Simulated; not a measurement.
Geometry relaxation of Ba2Fe2Se2OF2 (part 1 of 3)

- system: Ba2Fe2Se2OF2 (9 atoms in the cell)
- method: DFT PBE+U, scalar-relativistic, plane waves, PAW, Ueff = 4 eV on Fe d, spin-polarised

The structure derives from an entry of the Crystallography Open Database.

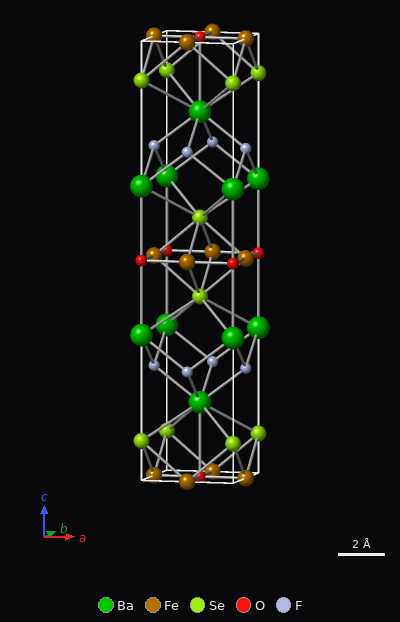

Fig. 1: The input geometry (ball-and-stick view of the cell 2 times as large as that of the calculation, set on its symmetry axes, seen at an oblique angle).

**The input**
```yaml
crystal:
  lattice:
    - [-2.0973, 2.0973, 9.761]
    - [2.0973, -2.0973, 9.761]
    - [2.0973, 2.0973, -9.761]
  atoms:
    - { symbol: Ba, position: [0.669425, 0.669425, 0.0] }
    - { symbol: Ba, position: [0.330575, 0.330575, 0.0] }
    - { symbol: Fe, position: [0.0, 0.5, 0.5], spin: 3.69 }
    - { symbol: Fe, position: [0.5, 0.0, 0.5], spin: 3.69 }
    - { symbol: Se, position: [0.08982, 0.08982, 0.0] }
    - { symbol: Se, position: [0.91018, 0.91018, 0.0] }
    - { symbol: O, position: [0.5, 0.5, 0.0] }
    - { symbol: F, position: [0.25, 0.75, 0.5] }
    - { symbol: F, position: [0.75, 0.25, 0.5] }
basis:
  ecutwfc: 420
  ecutrho_ratio: 4
kpoints:
  mp_grid: { grid: [6, 6, 6] }
hamiltonian:
  xc: pbe
  hubbard: { sites: [{ species: Fe, l: d, u_eff: 4.0 }] }
scf:
  occupations: { method: gaussian, width: 0.05 }
  lower_state_search: "off"
output:
  forces: true
  stress: true
  eigenvalues: true
  populations: true
magnetization:
  spin_polarized: true
relax:
  f_tol: 0.04
  max_steps: 40
  cell: { stress_tol: 0.4, fix: [volume] }
checkpoint:
  read: start.run
  write: ck
  compress: false
  write_wavefunctions: false
  write_every: 100000
```

Run as:
```bash
dft run input.yaml --threads 4 --pin off --max-ram 10240MiB --backend cpu --events-out ev --progress --plain --runs-dir out
```

**Output**
```
Warning: checkpoint.read: spin seed differs: saved 4eeff1610243…, current 7010b8839cfc…; the loaded state replaces the seed-built initial guess (but the starting_ns of a DFT+U solve that opens without the state's occupation matrices), so the run may converge into the producing seed's basin, or, where the symmetry group that follows from this deck's starting moments and starting_ns does not hold the saved magnetisation, lose that magnetisation at its first build. Where atoms have moved since the state was saved, this difference can also decide whether moments are moved with them. A self-consistent run of this deck without the state starts from its starting moments and, under a DFT+U term, its starting_ns
basis.fft_grid_basis auto: the FFT boxes are laid along the combinations [[1, 0, 1], [0, 1, 1], [0, 0, 1]] of the cell's own vectors, 4.195, 4.195 and 10.202 Å long. The dense box has 30×30×72 points. Along the cell's own vectors, as sized, it would have 72×72×72, 5.76 times as many. Of the 16 symmetry operations that the crystal satisfies within crystal.symmetry.tolerance (time reversal apart; of a slab, those that keep its plane) the dense box along the cell's own vectors carries 16, and the one as laid loses 12 of those. basis.fft_grid_basis: typed keeps the cell's own vectors: state it where this run's energies or levels are differenced outside the engine with another run's, or held beside a run that keeps those vectors.
Ba: projections on atomic orbitals take those of the free atom [Kr 4d10] 5s2 5p6 6s2, of charge +0.00 (hamiltonian.pseudopotentials.projection_atoms); the dataset's partial waves leave at most 9.7e-6 of an orbital's norm unspanned inside its sphere
Fe: projections on atomic orbitals take those of the free atom [Ne] 3s2 3p6 3d6 4s2, of charge +0.00 (hamiltonian.pseudopotentials.projection_atoms); the dataset's partial waves leave at most 1.1e-6 of an orbital's norm unspanned inside its sphere
Se: projections on atomic orbitals take those of the free atom [Ar] 3d10 4s2 4p4, of charge +0.00 (hamiltonian.pseudopotentials.projection_atoms); the dataset's partial waves leave at most 2.3e-6 of an orbital's norm unspanned inside its sphere
O: projections on atomic orbitals take those of the free atom [He] 2s2 2p4, of charge +0.00 (hamiltonian.pseudopotentials.projection_atoms); the dataset's partial waves leave at most 1.9e-8 of an orbital's norm unspanned inside its sphere
F: projections on atomic orbitals take those of the free atom [He] 2s2 2p5, of charge +0.00 (hamiltonian.pseudopotentials.projection_atoms); the dataset's partial waves leave at most 1.6e-8 of an orbital's norm unspanned inside its sphere
Engine: dft, aarch64-unknown-linux-gnu
Pseudopotentials: kind: paw
Pseudopotential: Ba, paw, valence charge 10, recommended cutoff 420 eV (normal), Ba.paw
Pseudopotential: Fe, paw, valence charge 16, recommended cutoff 420 eV (normal), Fe.paw
Pseudopotential: Se, paw, valence charge 16, recommended cutoff 420 eV (normal), Se.paw
Pseudopotential: O, paw, valence charge 6, recommended cutoff 420 eV (normal), O.paw
Pseudopotential: F, paw, valence charge 7, recommended cutoff 420 eV (normal), F.paw
Functional definition: PBE
  parameter kappa = 0.804
  parameter beta = 0.06672455060314922
  exchange = pbe_x(kappa = kappa, mu = beta*pi^2/3)
  correlation = pbe_c(beta = beta)
Crystal: 9 atoms, lattice volume = 171.742 Å³
Basis set: ecut = 420 eV, 3309 PW (Γ), FFT grids on a1+a3, a2+a3, a3, exchange–correlation on 60×60×144 points (8 copies of the dense FFT grid, shifted against one another)
Bands: 67, of which v1, the nominal top of the filled ones, is band 52 counted from 1 (51 counted from 0)
Symmetry: 16 space group operations
Space group: I4/mmm (ITA 139), of the structure as read, at distance tolerance 5.6e-5 Å
Magnetic group: BNS 139.531 (UNI 1191), of the structure as read, at distance tolerance 5.6e-5 Å
k-points: 30 of 216
Non-local potential: Ba, projectors of the file, l = 0: 3, l = 1: 2, l = 2: 2, l = 3: 2
Non-local potential: Fe, projectors of the file, l = 0: 3, l = 1: 2, l = 2: 3, l = 3: 1
Non-local potential: Se, projectors of the file, l = 0: 2, l = 1: 2, l = 2: 3, l = 3: 1
Non-local potential: O, projectors of the file, l = 0: 2, l = 1: 2, l = 2: 1
Non-local potential: F, projectors of the file, l = 0: 2, l = 1: 2, l = 2: 1
PAW form: soft (Blöchl's): semilocal exchange-correlation on the pseudo side does not see the compensation charge
PAW one-centre angular grid: Ba, 194 points (default); XC on 64 Gauss nodes
PAW one-centre angular grid: Fe, 590 points (default); XC on 64 Gauss nodes
PAW one-centre angular grid: Se, 590 points (default); XC on 64 Gauss nodes
PAW one-centre angular grid: O, 110 points (default); XC on 64 Gauss nodes
PAW one-centre angular grid: F, 110 points (default); XC on 64 Gauss nodes
Initial density: read from a saved state, or passed on in memory by an earlier SCF of this step, an earlier step, the calling program or the single point that the run made first
Starting moments: Σ|m| = 7.38 μB on 2 of 9 sites; this step starts from the density that it was given
Initial wavefunctions: pseudopotential atomic-orbital guess
Functional: x = pbe(κ = 0.804, μ = 0.2195149727645171), c = pbe(β = 0.06672455060314922)
iter 1 solved again at ethr=1.69e-6 eV; its pass at ethr=3.10e-3 eV (dr2=1.76e-3 eV) is discarded
SCF iter   1: F=—  HF=-33989.954644 eV  |F-HF|=—  |Δ(HF+E_count)|=         —  Δρ=5.76e-6 (↑4.16e-6 ↓5.76e-6)  dr2=6.60e-8  dr2_m=1.92e-8  M=8.000 μB ∫|m|=8.040 μB  β_m=0.30  ethr=1.69e-6  ⟨swp⟩=3.7  Hψ=28082  notcnv=0
eigensolver tolerance schedule: the retry pair's looser diagonalisation over-reported the residual by 26646.45 of it (diagonalisation noise at an unbounded share of the residual, at the tolerance the schedule requests for it); recorded, not acted on — ethr = c·dr2/N_el stays at c = 1.0e-1
preconditioner: auto → Resta (q_TF=auto, 2.509 Å⁻¹)  ε∞=4.5  [insulator: Δε(μ)=1.246 eV  Ē_g=12.070 eV  σ=0.050 eV  W_gap=1.00  n_scr=50 (ndim 8)  ℏωp=22.7 eV  f_vac=0.023  D(μ)=0.00/eV (n_scr^D=0)  ε∞_Penn≈4.5]
spin=Collinear: Resta preconditioning applied to the charge; magnetization (m = ρ↑ − ρ↓) channel mixes plain (no charge-response kernel on spin).
SCF iter   2: F=—  HF=-33989.954638 eV  |F-HF|=—  |Δ(HF+E_count)|=   6.03e-6  Δρ=4.93e-6 (↑3.37e-6 ↓4.93e-6)  dr2=4.14e-8  dr2_m=1.37e-8  M=8.000 μB ∫|m|=8.040 μB  β_m=0.65  ethr=6.34e-11  ⟨swp⟩=10.6  Hψ=20498  notcnv=0
SCF iter   3: F=-33989.954639 eV  HF=-33989.954639 eV  |F-HF|=2.26e-9  |Δ(HF+E_count)|=   7.61e-8  Δρ=3.38e-6 (↑1.95e-6 ↓3.38e-6)  dr2=1.65e-8  dr2_m=3.98e-9  M=8.000 μB ∫|m|=8.040 μB  ethr=3.98e-11  ⟨swp⟩=2.5  Hψ=13603  notcnv=0
SCF 1 converged in 3 iterations: F = -33989.954639 eV  dr2 = 1.65e-8
  greatest PAW one-centre occupation: 1.004 electrons in one spin orbital (limit 2), on the Fe atom at site 3 (counted from 0), in its partial waves of l = 1
relax step   1: F+E_penalty+E_count = -33989.95463853 eV  Δ(F+E_penalty+E_count) = +0.000e0 eV  max|allowed force component| = 2.434e-1 eV/Å  Δτ_max = 0.0000 Å  P = +3.191 GPa  Ω = 171.742 Å³  fix = [volume]  reactions: volume +3.191 GPa  (3 SCF iters, dr2 threshold 1.00e-7 eV, accepted)
Basis set: ecut = 420 eV, 3317 PW (Γ), FFT grids on a1+a3, a2+a3, a3, exchange–correlation on 60×60×144 points (8 copies of the dense FFT grid, shifted against one another)
Initial density: handed on by an earlier stage of this run
Initial wavefunctions: those handed on with the density
iter 1 solved again at ethr=2.57e-5 eV; its pass at ethr=3.10e-3 eV (dr2=2.67e-2 eV) is discarded
SCF iter   1: F=—  HF=-33989.958763 eV  |F-HF|=—  |Δ(HF+E_count)|=         —  Δρ=1.86e-3 (↑1.75e-3 ↓1.86e-3)  dr2=2.66e-2  dr2_m=9.14e-4  M=8.000 μB ∫|m|=8.042 μB  β_m=0.30  ethr=2.57e-5  ⟨swp⟩=2.5  Hψ=22111  notcnv=0
preconditioner: auto → Resta (q_TF=auto, 2.509 Å⁻¹)  ε∞=4.6  [insulator: Δε(μ)=1.370 eV  Ē_g=12.022 eV  σ=0.050 eV  W_gap=1.00  n_scr=50 (ndim 8)  ℏωp=22.7 eV  f_vac=0.020  D(μ)=0.00/eV (n_scr^D=0)  ε∞_Penn≈4.6]
spin=Collinear: Resta preconditioning applied to the charge; magnetization (m = ρ↑ − ρ↓) channel mixes plain (no charge-response kernel on spin).
SCF iter   2: F=—  HF=-33989.955292 eV  |F-HF|=—  |Δ(HF+E_count)|=   3.47e-3  Δρ=1.23e-3 (↑1.18e-3 ↓1.23e-3)  dr2=1.12e-2  dr2_m=4.51e-4  M=8.000 μB ∫|m|=8.041 μB  β_m=0.55  ethr=2.56e-5  ⟨swp⟩=1.6  Hψ=4336  notcnv=0
SCF iter   3: F=—  HF=-33989.952862 eV  |F-HF|=—  |Δ(HF+E_count)|=   2.43e-3  Δρ=2.60e-4 (↑2.21e-4 ↓2.60e-4)  dr2=5.85e-4  dr2_m=1.90e-5  M=8.000 μB ∫|m|=8.041 μB  β_m=0.56  ethr=1.07e-5  ⟨swp⟩=2.2  Hψ=5974  notcnv=0
SCF iter   4: F=—  HF=-33989.952848 eV  |F-HF|=—  |Δ(HF+E_count)|=   1.40e-5  Δρ=1.37e-4 (↑9.50e-5 ↓1.37e-4)  dr2=5.74e-5  dr2_m=3.45e-6  M=8.000 μB ∫|m|=8.041 μB  β_m=0.78  ethr=5.62e-7  ⟨swp⟩=2.0  Hψ=7063  notcnv=0
SCF iter   5: F=—  HF=-33989.952885 eV  |F-HF|=—  |Δ(HF+E_count)|=   3.63e-5  Δρ=1.21e-4 (↑1.04e-4 ↓1.21e-4)  dr2=6.72e-5  dr2_m=9.08e-7  M=8.000 μB ∫|m|=8.041 μB  β_m=0.63  ethr=5.51e-8  ⟨swp⟩=2.0  Hψ=7101  notcnv=0
SCF iter   6: F=—  HF=-33989.952871 eV  |F-HF|=—  |Δ(HF+E_count)|=   1.36e-5  Δρ=3.50e-5 (↑1.48e-5 ↓3.50e-5)  dr2=2.30e-6  dr2_m=3.93e-7  M=8.000 μB ∫|m|=8.041 μB  β_m=0.80  ethr=5.51e-8  ⟨swp⟩=2.0  Hψ=6775  notcnv=0
SCF iter   7: F=-33989.952873 eV  HF=-33989.952873 eV  |F-HF|=9.76e-8  |Δ(HF+E_count)|=   2.15e-6  Δρ=2.16e-5 (↑9.27e-6 ↓2.16e-5)  dr2=6.83e-7  dr2_m=1.65e-7  M=8.000 μB ∫|m|=8.041 μB  ethr=8.65e-10  ⟨swp⟩=8.6  Hψ=19674  notcnv=0
SCF 2 converged in 7 iterations: F = -33989.952873 eV  dr2 = 6.83e-7
relax step   2: F+E_penalty+E_count = -33989.95287302 eV  Δ(F+E_penalty+E_count) = +1.766e-3 eV  max|allowed force component| = 3.357e-1 eV/Å  Δτ_max = 0.0761 Å  P = +2.458 GPa  Ω = 171.742 Å³  energy of the carried Pulay correction = +7.993e-17 eV  fix = [volume]  (7 SCF iters, dr2 threshold 9.00e-7 eV, rejected (line search))
iter 1 solved again at ethr=6.96e-6 eV; its pass at ethr=3.10e-3 eV (dr2=7.24e-3 eV) is discarded
```

Timing: a run of the PBE+U fixed-volume relaxation behind this (9 atoms in its input) needed 2.4 min (wall time) on 4 threads of Intel Xeon at 2.5 GHz (Skylake/Cascade Lake), with a peak memory of 1.2 GiB. The host was shared, so the time is rough. The program was a development build.
